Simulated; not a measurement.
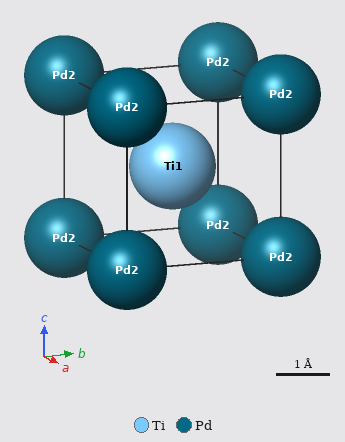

*The starting structure (spheres-only view of the cell of the calculation, seen slightly off an axis; atoms are numbered from 1 in the order of the input).*

# Geometry relaxation, with input and output: TiPd (part 1 of 2)

TiPd (2 atoms in the cell), computed with DFT, r2SCAN, PAW with the program's default frozen-core files, scalar-relativistic, no spin polarisation.

The structure derives from an entry of the Crystallography Open Database. It belongs to a series of runs on one base structure; here: cell and atoms relaxed, PAW files. Figures and captions count atoms from 1; the log counts them from 0 in places.

**Input**
```yaml
crystal:
  lattice:
    - [3.18, 0.0, 0.0]
    - [0.0, 3.18, 0.0]
    - [0.0, 0.0, 3.18]
  atoms:
    - { symbol: Ti, position: [0.5, 0.5, 0.5] }
    - { symbol: Pd, position: [0.0, 0.0, 0.0] }
kpoints:
  mp_grid: { grid: [13, 13, 13] }
scf:
  occupations: { method: fermi_dirac, width: 0.05 }
hamiltonian:
  xc: r2scan
  pseudopotentials: { kind: paw }
output:
  forces: true
  stress: true
  write_density: true
  write_potential: true
  elf: true
  volumetric_format: npy
relax:
  f_tol: 0.005
  max_steps: 50
  cell: {}
```

Hardware: 1 thread of Arm Neoverse V2, 24 GiB of memory available, shared host.

Launch command:
```bash
dft run input.yaml --threads 1 --pin off --max-ram 2048MiB --backend cpu --events-out ev --progress --plain --runs-dir out
```

**Log**
```
Engine: dft, aarch64-unknown-linux-gnu
Pseudopotentials: kind: paw
Pseudopotential: Ti, paw, valence charge 12, recommended cutoff 500 eV (meta_gga), Ti.paw
Pseudopotential: Pd, paw, valence charge 18, recommended cutoff 500 eV (meta_gga), Pd.paw
Functional definition: r2SCAN
  parameter k0 = 0.174
  parameter k1 = 0.065
  parameter a1 = 4.9479
  exchange = r2scan_x(k0 = k0, k1 = k1, a1 = a1)
  correlation = r2scan_c
Crystal: 2 atoms, lattice volume = 32.157 Å³
Basis set: ecut = 500 eV, 799 PW (Γ), exchange–correlation on 96×96×96 points (64 copies of the dense FFT grid, shifted against one another)
Bands: 19, of which v1, the nominal top of the filled ones, is band 15 counted from 1 (14 counted from 0)
Symmetry: 48 space group operations
Space group: Pm-3m (ITA 221), of the structure as read, at distance tolerance 3.2e-5 Å
k-points: 84 of 2197
Non-local potential: Ti, projectors of the file, l = 0: 3, l = 1: 2, l = 2: 3, l = 3: 1
Non-local potential: Pd, projectors of the file, l = 0: 2, l = 1: 2, l = 2: 2, l = 3: 1
PAW form: soft (Blöchl's): semilocal exchange-correlation on the pseudo side does not see the compensation charge
PAW frozen core: Ti, regenerated for the run's functional (the file was generated under x = pbe(κ = 0.804, μ = 0.2195149727645171), c = pbe(β = 0.06672455060314922))
PAW frozen core: Pd, regenerated for the run's functional (the file was generated under x = pbe(κ = 0.804, μ = 0.2195149727645171), c = pbe(β = 0.06672455060314922))
PAW one-centre angular grid: Ti, 590 points (default); XC on 160 Gauss nodes
PAW one-centre angular grid: Pd, 590 points (default); XC on 160 Gauss nodes
Initial density: superposition of atomic densities (neutral atoms: chi_scale 0, normalization atom), corrected by the library's trained network
Initial wavefunctions: pseudopotential atomic-orbital guess
Functional: x = r2scan, c = r2scan; τ floored in thin density (d = 2e-4 eV/Å³)
SCF iter   1: F=—  HF=-9491.065207 eV  |F-HF|=—  |Δ(HF+E_count)|=         —  Δρ=2.78e-2  dr2=3.92e-1  dr2_τ=3.16e-2  ethr=1.77e-3  ⟨swp⟩=5.2  Hψ=6479  notcnv=0
preconditioner: auto → none  [metal: Δε(μ)=0.022 eV  Ē_g=5.087 eV  σ=0.050 eV  W_gap=0.11  n_scr=6 (ndim 8)  ℏωp=24.5 eV  f_vac=0.000  D(μ)=2.16/eV (n_scr^D=26)  sad-step TF]
SCF iter   2: F=—  HF=-9491.048400 eV  |F-HF|=—  |Δ(HF+E_count)|=   1.68e-2  Δρ=1.25e-2  dr2=3.66e-2  dr2_τ=1.41e-2  ethr=1.31e-3  ⟨swp⟩=2.0  Hψ=2540  notcnv=0
SCF iter   3: F=—  HF=-9491.047246 eV  |F-HF|=—  |Δ(HF+E_count)|=   1.15e-3  Δρ=3.44e-3  dr2=2.16e-3  dr2_τ=2.56e-4  ethr=1.22e-4  ⟨swp⟩=2.0  Hψ=2472  notcnv=0
SCF iter   4: F=—  HF=-9491.047829 eV  |F-HF|=—  |Δ(HF+E_count)|=   5.82e-4  Δρ=2.65e-3  dr2=2.21e-3  dr2_τ=1.98e-4  ethr=7.21e-6  ⟨swp⟩=2.0  Hψ=2519  notcnv=0
SCF iter   5: F=—  HF=-9491.047742 eV  |F-HF|=—  |Δ(HF+E_count)|=   8.72e-5  Δρ=3.77e-4  dr2=1.22e-5  dr2_τ=3.71e-6  ethr=7.21e-6  ⟨swp⟩=2.3  Hψ=2494  notcnv=0
SCF iter   6: F=—  HF=-9491.047755 eV  |F-HF|=—  |Δ(HF+E_count)|=   1.32e-5  Δρ=3.42e-5  dr2=3.09e-7  dr2_τ=3.64e-8  ethr=4.07e-8  ⟨swp⟩=2.0  Hψ=2724  notcnv=0
SCF iter   7: F=-9491.047755 eV  HF=-9491.047755 eV  |F-HF|=2.07e-9  |Δ(HF+E_count)|=   7.26e-8  Δρ=5.86e-6  dr2=4.36e-9  dr2_τ=2.89e-10  ethr=3.33e-10  ⟨swp⟩=7.0  Hψ=8781  notcnv=0
SCF 1 converged in 7 iterations: F = -9491.047755 eV  dr2 = 4.36e-9
  greatest PAW one-centre occupation: 1.003 electrons in one spin orbital (limit 2), on the Pd atom at site 1 (counted from 0), in its partial waves of l = 0
relax step   1: F+E_penalty+E_count = -9491.04775487 eV  Δ(F+E_penalty+E_count) = +0.000e0 eV  max|allowed force component| = 3.471e-29 eV/Å  Δτ_max = 0.0000 Å  P = -3.585 GPa  Ω = 32.157 Å³  (7 SCF iters, dr2 threshold 1.00e-7 eV, accepted)
Crystal: 2 atoms, lattice volume = 30.653 Å³
Basis set: ecut = 500 eV, 751 PW (Γ), exchange–correlation on 96×96×96 points (64 copies of the dense FFT grid, shifted against one another)
Initial density: handed on by an earlier stage of this run
Initial wavefunctions: those handed on with the density
iter 1 solved again at ethr=6.38e-4 eV; its pass at ethr=3.10e-3 eV (dr2=1.91e-1 eV) is discarded
SCF iter   1: F=—  HF=-9490.968844 eV  |F-HF|=—  |Δ(HF+E_count)|=         —  Δρ=1.90e-2  dr2=1.92e-1  dr2_τ=6.24e-2  ethr=6.38e-4  ⟨swp⟩=1.0  Hψ=8279  notcnv=0
preconditioner: auto → none  [metal: Δε(μ)=0.025 eV  Ē_g=4.907 eV  σ=0.050 eV  W_gap=0.12  n_scr=6 (ndim 8)  ℏωp=25.1 eV  f_vac=0.000  D(μ)=2.91/eV (n_scr^D=32)]
SCF iter   2: F=—  HF=-9491.201517 eV  |F-HF|=—  |Δ(HF+E_count)|=   2.33e-1  Δρ=4.69e-2  dr2=1.00e0  dr2_τ=6.18e-2  ethr=6.38e-4  ⟨swp⟩=2.6  Hψ=3058  notcnv=0  recentre
SCF iter   3: F=—  HF=-9491.047154 eV  |F-HF|=—  |Δ(HF+E_count)|=   1.54e-1  Δρ=3.20e-3  dr2=1.89e-3  dr2_τ=2.39e-4  ethr=6.38e-4  ⟨swp⟩=2.2  Hψ=3061  notcnv=0
SCF iter   4: F=—  HF=-9491.047182 eV  |F-HF|=—  |Δ(HF+E_count)|=   2.82e-5  Δρ=1.19e-3  dr2=6.47e-4  dr2_τ=3.58e-5  ethr=6.30e-6  ⟨swp⟩=2.1  Hψ=2552  notcnv=0
SCF iter   5: F=—  HF=-9491.047193 eV  |F-HF|=—  |Δ(HF+E_count)|=   1.10e-5  Δρ=8.42e-4  dr2=3.59e-4  dr2_τ=7.20e-6  ethr=2.16e-6  ⟨swp⟩=1.0  Hψ=1596  notcnv=0
SCF iter   6: F=—  HF=-9491.047150 eV  |F-HF|=—  |Δ(HF+E_count)|=   4.29e-5  Δρ=1.67e-4  dr2=1.25e-5  dr2_τ=1.76e-7  ethr=1.20e-6  ⟨swp⟩=1.2  Hψ=1663  notcnv=0
SCF iter   7: F=—  HF=-9491.047152 eV  |F-HF|=—  |Δ(HF+E_count)|=   1.80e-6  Δρ=6.11e-5  dr2=1.73e-6  dr2_τ=5.35e-8  ethr=4.16e-8  ⟨swp⟩=1.8  Hψ=1818  notcnv=0
SCF iter   8: F=-9491.047152 eV  HF=-9491.047152 eV  |F-HF|=3.08e-8  |Δ(HF+E_count)|=   1.94e-7  Δρ=1.05e-5  dr2=3.92e-8  dr2_τ=1.10e-9  ethr=6.67e-10  ⟨swp⟩=5.9  Hψ=9277  notcnv=0
SCF 2 converged in 8 iterations: F = -9491.047152 eV  dr2 = 3.92e-8
relax step   2: F+E_penalty+E_count = -9491.04715160 eV  Δ(F+E_penalty+E_count) = +6.033e-4 eV  max|allowed force component| = 1.611e-30 eV/Å  Δτ_max = 0.0000 Å  P = +4.455 GPa  Ω = 30.653 Å³  energy of the carried Pulay correction = +1.850e-3 eV  (8 SCF iters, dr2 threshold 2.00e-7 eV, rejected (line search))
Crystal: 2 atoms, lattice volume = 31.469 Å³
iter 1 solved again at ethr=1.77e-4 eV; its pass at ethr=3.10e-3 eV (dr2=5.30e-2 eV) is discarded
SCF iter   1: F=—  HF=-9491.031566 eV  |F-HF|=—  |Δ(HF+E_count)|=         —  Δρ=1.01e-2  dr2=5.48e-2  dr2_τ=1.93e-2  ethr=1.77e-4  ⟨swp⟩=1.0  Hψ=8238  notcnv=0
preconditioner: auto → none  [metal: Δε(μ)=0.034 eV  Ē_g=4.964 eV  σ=0.050 eV  W_gap=0.17  n_scr=6 (ndim 8)  ℏωp=24.8 eV  f_vac=0.000  D(μ)=2.40/eV (n_scr^D=26)]
SCF iter   2: F=—  HF=-9491.104566 eV  |F-HF|=—  |Δ(HF+E_count)|=   7.30e-2  Δρ=2.90e-2  dr2=4.03e-1  dr2_τ=2.32e-2  ethr=1.77e-4  ⟨swp⟩=2.1  Hψ=3037  notcnv=0  recentre
SCF iter   3: F=—  HF=-9491.056943 eV  |F-HF|=—  |Δ(HF+E_count)|=   4.76e-2  Δρ=1.81e-3  dr2=1.31e-3  dr2_τ=4.06e-5  ethr=1.77e-4  ⟨swp⟩=2.1  Hψ=3105  notcnv=0
SCF iter   4: F=—  HF=-9491.056774 eV  |F-HF|=—  |Δ(HF+E_count)|=   1.68e-4  Δρ=9.98e-4  dr2=1.65e-4  dr2_τ=1.37e-5  ethr=4.38e-6  ⟨swp⟩=1.7  Hψ=1789  notcnv=0
SCF iter   5: F=—  HF=-9491.056818 eV  |F-HF|=—  |Δ(HF+E_count)|=   4.35e-5  Δρ=5.33e-4  dr2=1.22e-4  dr2_τ=4.32e-6  ethr=5.50e-7  ⟨swp⟩=2.0  Hψ=2885  notcnv=0
SCF iter   6: F=—  HF=-9491.056794 eV  |F-HF|=—  |Δ(HF+E_count)|=   2.38e-5  Δρ=2.03e-4  dr2=1.55e-5  dr2_τ=2.63e-7  ethr=4.07e-7  ⟨swp⟩=1.7  Hψ=1694  notcnv=0
SCF iter   7: F=—  HF=-9491.056786 eV  |F-HF|=—  |Δ(HF+E_count)|=   8.03e-6  Δρ=7.51e-5  dr2=1.85e-6  dr2_τ=3.76e-8  ethr=5.16e-8  ⟨swp⟩=2.0  Hψ=1946  notcnv=0
SCF iter   8: F=—  HF=-9491.056789 eV  |F-HF|=—  |Δ(HF+E_count)|=   3.12e-6  Δρ=2.05e-5  dr2=1.41e-7  dr2_τ=3.93e-9  ethr=6.16e-9  ⟨swp⟩=2.5  Hψ=2425  notcnv=0
SCF iter   9: F=—  HF=-9491.056789 eV  |F-HF|=—  |Δ(HF+E_count)|=   2.63e-8  Δρ=1.60e-6  dr2=7.44e-10  dr2_τ=3.27e-11  ethr=4.70e-10  ⟨swp⟩=2.5  Hψ=2631  notcnv=0
SCF iter  10: F=—  HF=-9491.056789 eV  |F-HF|=—  |Δ(HF+E_count)|=  1.71e-10  Δρ=3.15e-7  dr2=2.75e-11  dr2_τ=2.01e-12  ethr=2.48e-12  ⟨swp⟩=2.3  Hψ=2837  notcnv=0
SCF iter  11: F=-9491.056789 eV  HF=-9491.056789 eV  |F-HF|=0.00e0  |Δ(HF+E_count)|=  7.28e-12  Δρ=1.11e-8  dr2=3.54e-14  dr2_τ=7.24e-15  ethr=1.00e-12  ⟨swp⟩=5.0  Hψ=6317  notcnv=0
SCF 3 converged in 11 iterations: F = -9491.056789 eV  dr2 = 3.54e-14
relax step   3: F+E_penalty+E_count = -9491.05678901 eV  Δ(F+E_penalty+E_count) = -9.034e-3 eV  max|allowed force component| = 1.512e-30 eV/Å  Δτ_max = 0.0000 Å  P = -0.163 GPa  Ω = 31.469 Å³  energy of the carried Pulay correction = +8.358e-4 eV  (11 SCF iters, accepted)
Crystal: 2 atoms, lattice volume = 31.437 Å³
iter 1 solved again at ethr=2.70e-7 eV; its pass at ethr=3.10e-3 eV (dr2=8.09e-5 eV) is discarded
SCF iter   1: F=—  HF=-9491.056806 eV  |F-HF|=—  |Δ(HF+E_count)|=         —  Δρ=3.95e-4  dr2=8.39e-5  dr2_τ=2.85e-5  ethr=2.70e-7  ⟨swp⟩=1.0  Hψ=6657  notcnv=0
preconditioner: auto → none  [metal: Δε(μ)=0.004 eV  Ē_g=4.895 eV  σ=0.050 eV  W_gap=0.02  n_scr=6 (ndim 8)  ℏωp=24.8 eV  f_vac=0.000  D(μ)=2.55/eV (n_scr^D=26)]
SCF iter   2: F=—  HF=-9491.056921 eV  |F-HF|=—  |Δ(HF+E_count)|=   1.15e-4  Δρ=1.07e-3  dr2=5.47e-4  dr2_τ=3.21e-5  ethr=2.70e-7  ⟨swp⟩=2.0  Hψ=2741  notcnv=0  recentre
SCF iter   3: F=—  HF=-9491.056848 eV  |F-HF|=—  |Δ(HF+E_count)|=   7.28e-5  Δρ=5.91e-5  dr2=5.35e-7  dr2_τ=5.37e-8  ethr=2.70e-7  ⟨swp⟩=2.0  Hψ=2228  notcnv=0
SCF iter   4: F=—  HF=-9491.056844 eV  |F-HF|=—  |Δ(HF+E_count)|=   4.47e-6  Δρ=2.97e-5  dr2=1.20e-7  dr2_τ=1.68e-8  ethr=2.21e-10  ⟨swp⟩=7.1  Hψ=8948  notcnv=0
SCF iter   5: F=-9491.056844 eV  HF=-9491.056844 eV  |F-HF|=1.85e-8  |Δ(HF+E_count)|=   4.14e-8  Δρ=9.04e-6  dr2=2.78e-8  dr2_τ=7.25e-10  ethr=2.21e-10  ⟨swp⟩=7.0  Hψ=8295  notcnv=0
SCF 4 converged in 5 iterations: F = -9491.056844 eV  dr2 = 2.78e-8
relax step   4: F+E_penalty+E_count = -9491.05684388 eV  Δ(F+E_penalty+E_count) = -5.487e-5 eV  max|allowed force component| = 2.761e-30 eV/Å  Δτ_max = 0.0000 Å  P = +0.007 GPa  Ω = 31.437 Å³  energy of the carried Pulay correction = +8.751e-4 eV  (5 SCF iters, dr2 threshold 6.62e-8 eV, accepted)
Initial wavefunctions: pseudopotential atomic-orbital guess (no wavefunctions were taken with the density)
iter 1 solved again at ethr=3.86e-8 eV; its pass at ethr=3.10e-3 eV (dr2=1.16e-5 eV) is discarded
SCF iter   1: F=—  HF=-9491.056007 eV  |F-HF|=—  |Δ(HF+E_count)|=         —  Δρ=9.49e-5  dr2=3.88e-7  dr2_τ=2.87e-6  ethr=3.86e-8  ⟨swp⟩=3.0  Hψ=10542  notcnv=0
preconditioner: auto → none  [metal: Δε(μ)=0.004 eV  Ē_g=4.898 eV  σ=0.050 eV  W_gap=0.02  n_scr=6 (ndim 8)  ℏωp=24.8 eV  f_vac=0.000  D(μ)=2.54/eV (n_scr^D=26)]
SCF iter   2: F=—  HF=-9491.056010 eV  |F-HF|=—  |Δ(HF+E_count)|=   2.83e-6  Δρ=4.63e-5  dr2=1.00e-7  dr2_τ=1.06e-7  ethr=1.29e-9  ⟨swp⟩=2.7  Hψ=2852  notcnv=0
SCF iter   3: F=—  HF=-9491.056010 eV  |F-HF|=—  |Δ(HF+E_count)|=   1.85e-7  Δρ=1.59e-5  dr2=9.57e-8  dr2_τ=6.51e-9  ethr=3.35e-10  ⟨swp⟩=2.0  Hψ=2187  notcnv=0
SCF iter   4: F=—  HF=-9491.056010 eV  |F-HF|=—  |Δ(HF+E_count)|=   1.51e-8  Δρ=7.50e-6  dr2=2.16e-8  dr2_τ=1.63e-9  ethr=3.19e-10  ⟨swp⟩=2.0  Hψ=2133  notcnv=0
SCF iter   5: F=—  HF=-9491.056010 eV  |F-HF|=—  |Δ(HF+E_count)|=   2.51e-9  Δρ=3.00e-6  dr2=8.71e-10  dr2_τ=5.67e-10  ethr=7.21e-11  ⟨swp⟩=1.7  Hψ=1714  notcnv=0
SCF iter   6: F=—  HF=-9491.056010 eV  |F-HF|=—  |Δ(HF+E_count)|=   1.31e-9  Δρ=9.75e-7  dr2=3.19e-10  dr2_τ=5.92e-11  ethr=2.90e-12  ⟨swp⟩=2.0  Hψ=2786  notcnv=0
SCF iter   7: F=—  HF=-9491.056010 eV  |F-HF|=—  |Δ(HF+E_count)|=  4.37e-11  Δρ=3.85e-7  dr2=5.13e-11  dr2_τ=1.55e-12  ethr=1.06e-12  ⟨swp⟩=2.2  Hψ=2186  notcnv=0
SCF iter   8: F=-9491.056010 eV  HF=-9491.056010 eV  |F-HF|=0.00e0  |Δ(HF+E_count)|=  3.64e-12  Δρ=5.37e-8  dr2=8.80e-13  dr2_τ=1.79e-14  ethr=1.00e-12  ⟨swp⟩=5.0  Hψ=6325  notcnv=0
SCF 5 converged in 8 iterations: F = -9491.056010 eV  dr2 = 8.80e-13
relax step   5: F+E_penalty+E_count = -9491.05600974 eV  Δ(F+E_penalty+E_count) = +8.341e-4 eV  max|allowed force component| = 2.301e-30 eV/Å  Δτ_max = 0.0000 Å  P = -0.015 GPa  Ω = 31.437 Å³  stress off target by 1.46e-2 GPa  SCF on the basis re-selected at this cell (its energy is not comparable with the rows above)  (8 SCF iters)
```

Cost: the run behind this (2 atoms in its input) took 27 s on one thread of Arm Neoverse V2. The machine was shared with other jobs. The program was a development build.
